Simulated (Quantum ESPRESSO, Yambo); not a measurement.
# LiTaO3 (R3c): Bethe-Salpeter spectra with Yambo, part 2 of 3

Wanted: excitons and ε₂ of LiTaO3 (R3c).

Quantum ESPRESSO 7.5 and Yambo 5.3.0; LDA and many-body steps on it, plane waves. Known limits of the many-body steps: not at the basis limit; no spin-orbit coupling; bindings not settled in the k mesh.

So far. Step 4 (Screening and self-energy, 4×4×4 mesh, 189 bands …): The gap on the mesh goes from 3.82 eV to 5.76 eV, a correction of +1.94 eV. Step 5 (Excitons): The lowest state lies at 5.207 eV, 0.550 eV under the direct gap.

**6. Triplet (no exchange term)**

Level of this step: Bethe-Salpeter equation on LDA with a scissors shift, plane waves, norm-conserving pseudopotentials (Yambo).

bse4.in

```
optics
bss
bse
em1s
dipoles
rim_cut
RandQpts= 1000000
RandGvec= 1 RL
Chimod= "HARTREE"
BSKmod= "SEX"
BSEmod= "resonant"
BSSmod= "d"
BSENGexx= 1 RL
BSENGBlk= 6 Ry
% BSEQptR
 1 | 1 |
%
% BSEBands
 26 | 40 |
%
% BEnRange
 0 | 9 | eV
%
% BDmRange
 0.1 | 0.1 | eV
%
BEnSteps= 181
% BLongDir
 1 | 0 | 0 |
%
% BndsRnXs
 1 | 106 |
%
NGsBlkXs= 6 Ry
% LongDrXs
 1 | 1 | 1 |
%
% KfnQP_E
 1.94 | 1.0 | 1.0 |
%
WRbsWF
```

On the command line:

```bash
$ OMP_NUM_THREADS=2 mpirun -n 2 yambo -F bse4.in -J bse4,bse3_W -C bse4 > bse4.log
```

The program printed:

```text
 Yambo, version 5.3.0

 [02] CORE Variables Setup
 =========================

  [... cell, symmetries and grids as in the set-up ...]

  [02.05] Energies & Occupations
  ==============================

  [X] === General ===
  [X] Electronic Temperature                        :  0.000000  0.000000 [eV K]
  [X] Bosonic    Temperature                        :  0.000000  0.000000 [eV K]
  [X] Finite Temperature mode                       : no
  [X] El. density                                   :  0.64338E+24 [cm-3]
  [X] Fermi Level                                   :  7.176938 [eV]

  [X] === Gaps and Widths ===
  [X] Conduction Band Min                           :  3.816912 [eV]
  [X] Valence Band Max                              :  0.000000 [eV]
  [X] Filled Bands                                  :   34
  [X] Empty Bands                                   :   35  189
  [X] Direct Gap                                    :  3.816912 [eV]
  [X] Direct Gap localized at k                     :  1
  [X] Indirect Gap                                  :  3.816912 [eV]
  [X] Indirect Gap between kpts                     :  1  1
  [X] Last valence band width                       :  0.296142 [eV]
  [X] 1st conduction band width                     :  1.376699 [eV]

 [03] Transferred momenta grid and indexing
 ==========================================

 IBZ Q-points                                      :  14
 BZ  Q-points                                      :   64

 K/Q-points units:
 rlu = crystal or reduced units; cc = cartesian coordinates; iku = interal k-units

 Q [ 1]         [rlu]:  0.000000  0.000000  0.000000
 Q [ 2]         [rlu]: -0.10058E-16 -0.10058E-16  0.25000
 Q [ 3]         [rlu]:  0.20117E-16  0.20117E-16 -0.50000
[...]
[K+QP] === Gaps and Widths ===
  [K+QP] Conduction Band Min                        :  5.756912 [eV]
  [K+QP] Valence Band Max                           :  0.000000 [eV]
  [K+QP] Filled Bands                               :   34
  [K+QP] Empty Bands                                :   35  189
  [K+QP] Direct Gap                                 :  5.756912 [eV]
  [K+QP] Direct Gap localized at k                  :  1
  [K+QP] Indirect Gap                               :  5.756912 [eV]
  [K+QP] Indirect Gap between kpts                  :  1  1
  [K+QP] Last valence band width                    :  0.296142 [eV]
  [K+QP] 1st conduction band width                  :  1.376699 [eV]

  [coarse-grid] Minimum Bare Gap        [ev]:  3.816912
  [coarse-grid] Minimum Gap Correction  [ev]:  1.940000

  Eqp @ K [ 1]
  -66.82710 -66.82254 -41.43875 -41.43551 -33.49479 -33.49479 -33.45924 -33.38299
  -33.38299 -33.32740 -17.04632 -16.10386 -16.10386 -15.10115 -14.94341 -14.94341
  -4.770568 -4.676648 -4.676648 -4.336328 -4.336328 -4.050611 -2.321227 -2.321227
[...]
Eqp @ K [ 2]
[...]
Eqp @ K [ 3]
[...]
Eqp @ K [ 8]
[...]
Eqp @ K [ 9]
[...]
[... 37 further rows ...]
   18.72777  19.30718  19.84626  20.63315  20.90299  21.50952  22.25285  22.63390
   22.96552  23.60789  23.88731  24.80136  25.66898  26.25897  26.97690  27.95228

 [06] Dipoles
 ============

  [06.01] Setup: observables and procedures
  =========================================

  [WARNING] [r,Vnl^pseudo] included in position and velocity dipoles.

  [WARNING] In case H contains other non local terms, these are neglected

 [07] Static Dielectric Matrix
 =============================

    [08.01.05.02] Main kernel loop
    ==============================

    [08.01.05.03] Wave-Function Phases
    ==================================

    [BSE] WF phases found       :  83.88889 [o/o]

   [08.01.06] BSE solver(s) @q1
   ============================

   [08.01.07] Diago Solver @q1
   ===========================

 [11] Game Over & Game summary
```

The lowest triplet lies at 5.125 eV; without spin-orbit coupling triplets are dark, so no spectrum is read.

The program warns that the window of bands cuts a degenerate level, which breaks the symmetry of states and spectrum.

**7. Beyond Tamm-Dancoff**

bse5.in, as its differences from bse4.in of step 6:

```diff
@@ -10,5 +10,5 @@
 BSKmod= "SEX"
-BSEmod= "resonant"
+BSEmod= "coupling"
 BSSmod= "d"
-BSENGexx= 1 RL
+BSENGexx= 30 Ry
 BSENGBlk= 6 Ry
@@ -18,3 +18,3 @@
 % BSEBands
- 26 | 40 |
+ 29 | 40 |
 %
```

On the command line:

```bash
$ OMP_NUM_THREADS=2 mpirun -n 2 yambo -F bse5.in -J bse5,bse3_W -C bse5 > bse5.log
```

The program printed:

```text
 Yambo, version 5.3.0

 [02] CORE Variables Setup
 =========================

  [... cell, symmetries and grids as in the set-up ...]

  [02.05] Energies & Occupations
  ==============================

  [X] === General ===
  [X] Electronic Temperature                        :  0.000000  0.000000 [eV K]
  [X] Bosonic    Temperature                        :  0.000000  0.000000 [eV K]
  [X] Finite Temperature mode                       : no
  [X] El. density                                   :  0.64338E+24 [cm-3]
  [X] Fermi Level                                   :  7.176938 [eV]

  [X] === Gaps and Widths ===
  [X] Conduction Band Min                           :  3.816912 [eV]
  [X] Valence Band Max                              :  0.000000 [eV]
  [X] Filled Bands                                  :   34
  [X] Empty Bands                                   :   35  189
  [X] Direct Gap                                    :  3.816912 [eV]
  [X] Direct Gap localized at k                     :  1
  [X] Indirect Gap                                  :  3.816912 [eV]
  [X] Indirect Gap between kpts                     :  1  1
  [X] Last valence band width                       :  0.296142 [eV]
  [X] 1st conduction band width                     :  1.376699 [eV]

 [03] Transferred momenta grid and indexing
 ==========================================

 IBZ Q-points                                      :  14
 BZ  Q-points                                      :   64

 K/Q-points units:
 rlu = crystal or reduced units; cc = cartesian coordinates; iku = interal k-units

 Q [ 1]         [rlu]:  0.000000  0.000000  0.000000
 Q [ 2]         [rlu]: -0.10058E-16 -0.10058E-16  0.25000
 Q [ 3]         [rlu]:  0.20117E-16  0.20117E-16 -0.50000
[...]
[K+QP] Conduction Band Min                        :  5.756912 [eV]
  [K+QP] Valence Band Max                           :  0.000000 [eV]
  [K+QP] Filled Bands                               :   34
  [K+QP] Empty Bands                                :   35  189
  [K+QP] Direct Gap                                 :  5.756912 [eV]
  [K+QP] Direct Gap localized at k                  :  1
  [K+QP] Indirect Gap                               :  5.756912 [eV]
  [K+QP] Indirect Gap between kpts                  :  1  1
  [K+QP] Last valence band width                    :  0.296142 [eV]
  [K+QP] 1st conduction band width                  :  1.376699 [eV]

  [coarse-grid] Minimum Bare Gap        [ev]:  3.816912
  [coarse-grid] Minimum Gap Correction  [ev]:  1.940000

  Eqp @ K [ 1]
  -66.82710 -66.82254 -41.43875 -41.43551 -33.49479 -33.49479 -33.45924 -33.38299
  -33.38299 -33.32740 -17.04632 -16.10386 -16.10386 -15.10115 -14.94341 -14.94341
  -4.770568 -4.676648 -4.676648 -4.336328 -4.336328 -4.050611 -2.321227 -2.321227
[...]
Eqp @ K [ 2]
[...]
Eqp @ K [ 3]
[...]
Eqp @ K [ 8]
[...]
Eqp @ K [ 9]
[...]
[... 37 further rows ...]
   18.72777  19.30718  19.84626  20.63315  20.90299  21.50952  22.25285  22.63390
   22.96552  23.60789  23.88731  24.80136  25.66898  26.25897  26.97690  27.95228

 [06] Dipoles
 ============

  [06.01] Setup: observables and procedures
  =========================================

  [WARNING] [r,Vnl^pseudo] included in position and velocity dipoles.

  [WARNING] In case H contains other non local terms, these are neglected

 [07] Static Dielectric Matrix
 =============================

    [08.01.05.02] Main kernel loop
    ==============================

    [08.01.05.03] Wave-Function Phases
    ==================================

    [BSE] WF phases found       :  83.23413 [o/o]

   [08.01.06] BSE solver(s) @q1
   ============================

   [08.01.07] Diago Solver @q1
   ===========================

   [WARNING] Parallel non-herm diag not yet implemented. Switching to LK

 [11] Game Over & Game summary
```

This step gave:

```
transitions in the window                                      : 2304
direct gap of the transition levels                            : 5.757 eV
lowest state                                                   : 5.224 eV
first strong exciton (over a fiftieth of the strongest listed) : 5.270 eV
binding of the lowest state below the direct gap               : 0.5329 eV
Coulomb term of one mesh cell                                  : 0.4341 eV
```

The binding is 1.2 times the screened Coulomb term of one mesh cell (0.43 eV), so it is not shown settled.

The lowest state lies at 5.224 eV, 0.533 eV under the direct gap.

The ε₂ has structure finer than the step of the table below, so its rows give means over 0.5 eV, whole bins alone (the curve runs from 0 to 9 eV). Peaks (eV: height): BSE 5.80: 9.39, 8.80: 3.01; no electron-hole interaction 6.40: 6.52, 6.80: 7.56, 7.55: 7.69.

Field along x; broadening 0.1 eV; transition window only. Limits: finite bands, cutoff and mesh; no spin-orbit coupling; exciton not shown settled in the k mesh. Table of ε₂ by photon energy; means over each step:

```csv
photon energy (eV),BSE,no electron-hole interaction
0.5,0.00373,0.00280
1.0,0.00778,0.00578
1.5,0.0125,0.00915
2.0,0.0185,0.0132
2.5,0.0268,0.0183
3.0,0.0390,0.0251
3.5,0.0592,0.0350
4.0,0.0979,0.0503
4.5,0.193,0.0769
5.0,0.694,0.133
5.5,5.70,0.337
6.0,6.70,1.96
6.5,4.62,5.96
7.0,3.59,6.71
7.5,2.52,6.87
8.0,1.39,5.38
8.5,1.60,2.64
```

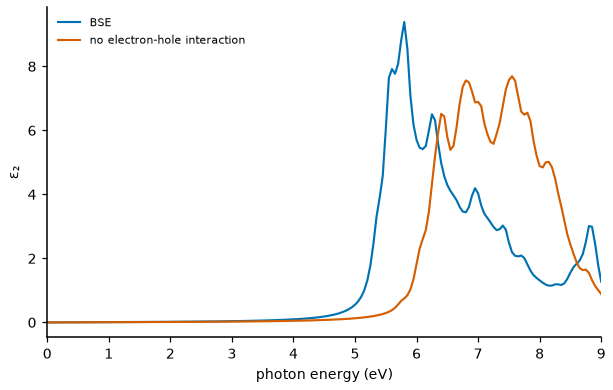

ε₂, plotted against photon energy.

The program warns that the window of bands cuts a degenerate level, which breaks the symmetry of states and spectrum.

**8. Finite momentum (q 2)**

bse6.in, as its differences from bse5.in of step 7:

```diff
@@ -10,3 +10,3 @@
 BSKmod= "SEX"
-BSEmod= "coupling"
+BSEmod= "resonant"
 BSSmod= "d"
@@ -15,6 +15,6 @@
 % BSEQptR
- 1 | 1 |
+ 2 | 2 |
 %
 % BSEBands
- 29 | 40 |
+ 27 | 40 |
 %
```

On the command line:

```bash
$ OMP_NUM_THREADS=2 mpirun -n 2 yambo -F bse6.in -J bse6,bse3_W -C bse6 > bse6.log
```

The program printed:

```text
 Yambo, version 5.3.0

 [02] CORE Variables Setup
 =========================

  [... cell, symmetries and grids as in the set-up ...]

  [02.05] Energies & Occupations
  ==============================

  [X] === General ===
  [X] Electronic Temperature                        :  0.000000  0.000000 [eV K]
  [X] Bosonic    Temperature                        :  0.000000  0.000000 [eV K]
  [X] Finite Temperature mode                       : no
  [X] El. density                                   :  0.64338E+24 [cm-3]
[...]
[06] Dipoles
 ============

  [06.01] Setup: observables and procedures
  =========================================

  [WARNING] [r,Vnl^pseudo] included in position and velocity dipoles.

  [WARNING] In case H contains other non local terms, these are neglected

 [07] Static Dielectric Matrix
 =============================

    [08.01.05.02] Main kernel loop
    ==============================

    [08.01.05.03] Wave-Function Phases
    ==================================

    [BSE] WF phases found       :  83.67347 [o/o]

   [08.01.06] BSE solver(s) @q2
   ============================

   [08.01.07] Diago Solver @q2
   ===========================

 [11] Game Over & Game summary
```

Numbers from this step:

```
transitions in the window                                      : 3072
lowest state                                                   : 5.250 eV
first strong exciton (over a fiftieth of the strongest listed) : 5.250 eV
```

The lowest state lies at 5.250 eV.

The program warns that the window of bands cuts a degenerate level, which breaks the symmetry of states and spectrum.

**9. Finite momentum (q 3)**

bse7.in, as its differences from bse6.in of step 8:

```diff
@@ -15,3 +15,3 @@
 % BSEQptR
- 2 | 2 |
+ 3 | 3 |
 %
```

On the command line:

```bash
$ OMP_NUM_THREADS=2 mpirun -n 2 yambo -F bse7.in -J bse7,bse3_W -C bse7 > bse7.log
```

The program printed:

```text
 Yambo, version 5.3.0

 [02] CORE Variables Setup
 =========================

  [... cell, symmetries and grids as in the set-up ...]

  [02.05] Energies & Occupations
  ==============================

  [X] === General ===
  [X] Electronic Temperature                        :  0.000000  0.000000 [eV K]
  [X] Bosonic    Temperature                        :  0.000000  0.000000 [eV K]
  [X] Finite Temperature mode                       : no
  [X] El. density                                   :  0.64338E+24 [cm-3]
[...]
[06] Dipoles
 ============

  [06.01] Setup: observables and procedures
  =========================================

  [WARNING] [r,Vnl^pseudo] included in position and velocity dipoles.

  [WARNING] In case H contains other non local terms, these are neglected

 [07] Static Dielectric Matrix
 =============================

    [08.01.05.02] Main kernel loop
    ==============================

    [08.01.05.03] Wave-Function Phases
    ==================================

    [BSE] WF phases found       :  83.67347 [o/o]

   [08.01.06] BSE solver(s) @q3
   ============================

   [08.01.07] Diago Solver @q3
   ===========================

 [11] Game Over & Game summary
```

This step gave:

| Property | Result |
| --- | --- |
| transitions in the window | 3072 |
| lowest state | 5.347 eV |
| first strong exciton (over a fiftieth of the strongest listed) | 5.387 eV |

The lowest state lies at 5.347 eV.

Longitudinal response along q; broadening 0.1 eV; transition window only; momentum transfer q number 3. Limits: finite bands, cutoff and mesh; no spin-orbit coupling; exciton not shown settled in the k mesh. Table of ε₂ by photon energy; read off at these points:

```csv
photon energy (eV),BSE,no electron-hole interaction
0.0,0.00493,0.00476
1.0,0.00661,0.00630
2.0,0.00936,0.00877
3.0,0.0144,0.0131
4.0,0.0260,0.0218
5.0,0.0782,0.0455
6.0,0.886,0.354
7.0,2.25,2.52
7.8,3.29,4.34
8.0,3.43,3.85
9.0,1.33,1.55
```

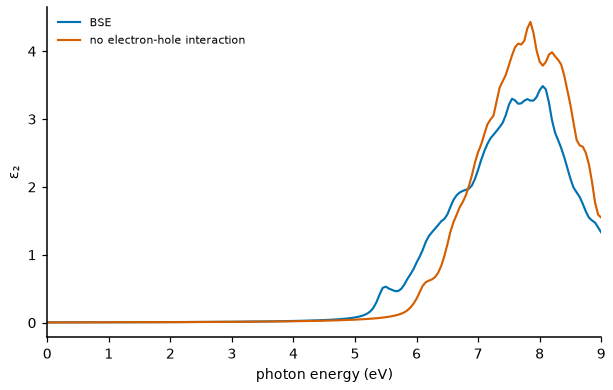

ε₂ against photon energy.

The program warns that the window of bands cuts a degenerate level, which breaks the symmetry of states and spectrum.

**10. RPA with local fields (no direct term)**

bse8.in

```
optics
bss
bse
em1s
dipoles
rim_cut
RandQpts= 1000000
RandGvec= 1 RL
Chimod= "HARTREE"
BSKmod= "HARTREE"
BSEmod= "resonant"
BSSmod= "h"
BSENGexx= 30 Ry
BSENGBlk= 6 Ry
% BSEQptR
 1 | 1 |
%
% BSEBands
 24 | 43 |
%
% BEnRange
 0 | 11 | eV
%
% BDmRange
 0.1 | 0.1 | eV
%
BEnSteps= 111
% BLongDir
 1 | 0 | 0 |
%
% BndsRnXs
 1 | 106 |
%
NGsBlkXs= 6 Ry
% LongDrXs
 1 | 1 | 1 |
%
% KfnQP_E
 1.94 | 1.0 | 1.0 |
%
BSHayTrs= -0.02
```

On the command line:

```bash
$ OMP_NUM_THREADS=2 mpirun -n 2 yambo -F bse8.in -J bse8,bse3_W -C bse8 > bse8.log
```

The program printed:

```text
 Yambo, version 5.3.0

 [02] CORE Variables Setup
 =========================

  [... cell, symmetries and grids as in the set-up ...]

  [02.05] Energies & Occupations
  ==============================

  [X] === General ===
  [X] Electronic Temperature                        :  0.000000  0.000000 [eV K]
  [X] Bosonic    Temperature                        :  0.000000  0.000000 [eV K]
  [X] Finite Temperature mode                       : no
  [X] El. density                                   :  0.64338E+24 [cm-3]
[...]
[08.02] BSE solver(s) @q1
  =========================

  [08.03] Haydock Solver in the optics basis @q1 using the hermitian scheme
  =========================================================================

  Accuracy (requested)      : -0.020000 [o/o]

  [WARNING] [EPS_extend] Possible inaccuracy in the EPS prolungation

  [WARNING] [EPS_extend] Possible inaccuracy in the EPS prolungation

  [WARNING] [EPS_extend] Possible inaccuracy in the EPS prolungation

[...]
[WARNING] [EPS_extend] Possible inaccuracy in the EPS prolungation

  [WARNING] [EPS_extend] Possible inaccuracy in the EPS prolungation
  Iterations                :  118

 [11] Game Over & Game summary
```

Numbers from this step:

```yaml
transitions_in_the_window: 6336
direct_gap_of_the_transition_levels: 5.757 eV
```

Field along x; broadening 0.1 eV; transition window only. Limits: finite bands, cutoff and mesh; no spin-orbit coupling. ε₂ against photon energy; read off at these points:

```csv
photon energy (eV),BSE,no electron-hole interaction
0.0,0.0126,0.0146
1.0,0.0164,0.0193
2.0,0.0224,0.0269
3.0,0.0329,0.0403
4.0,0.0545,0.0691
5.0,0.118,0.158
6.0,1.21,1.89
7.0,5.44,7.51
7.6,6.78,9.47
8.0,6.45,7.11
9.0,3.13,3.14
10.0,2.03,1.82
11.0,4.30,5.10
```

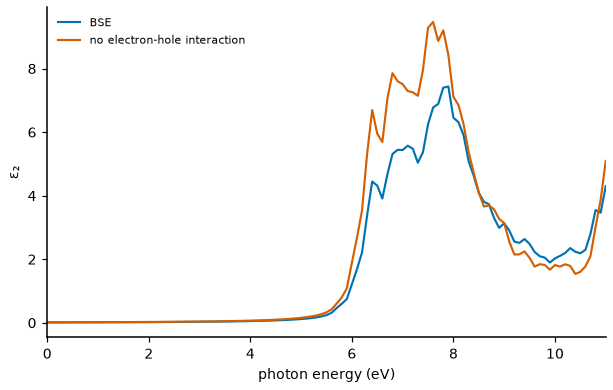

ε₂ against photon energy.

The program warns that the window of bands cuts a degenerate level, which breaks the symmetry of states and spectrum.

(Part 2 of 3 ends here.)

[Paths, hosts, dates, memory and timing lines, banners, echoed tables and standing remarks are left out of the program output.]

[Logs are printed without paths, hosts, clocks, repeated set-up lines and the standing remarks that a program may print on its own settings, such as how far it seeks lower states.]

[Runs of the session that timed out or met a known fault of the program may be left out.]

[Hosts, paths, dates, database ids (printed as entryN), source tags and the programs' standing remarks are cut or masked in the printed files.]
